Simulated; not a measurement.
# Infrared lines of KCl

Sylvite (KCl) in the cubic space group Fm3̄m; a = 6.382 Å. Zone-centre modes computed with PBE by linear response (a plane-wave cutoff of 420 eV and 8 × 8 × 8 k-points), at the computed lattice constants. Each line is drawn with a width of 4 cm⁻¹, chosen for the plot; the lines are those of transverse modes, and the longitudinal ones of polar modes lie higher.

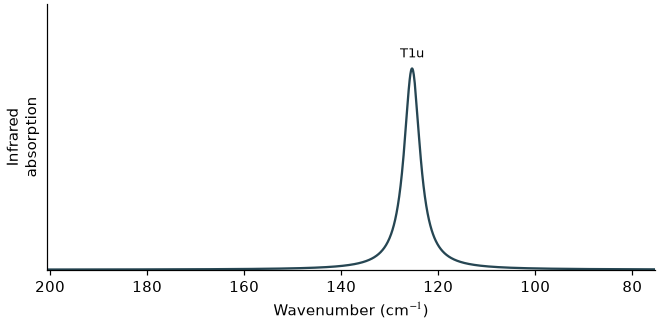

With two atoms in the primitive cell there are 3 optical modes. The two transverse ones lie at 125.4 cm⁻¹; the longitudinal one is lifted by its electric field. The vibrations raise the dielectric constant from 2.28 (electrons alone) to 5.59. By the Lyddane–Sachs–Teller relation the longitudinal partner of the single infrared mode then lies at 196 cm⁻¹.

Run time: 5.3 s on 4 threads of Arm Neoverse V1, shared host (DFPT phonons, PBE, KCl, 2 atoms, k-mesh 8×8×8, cutoff 420 eV).
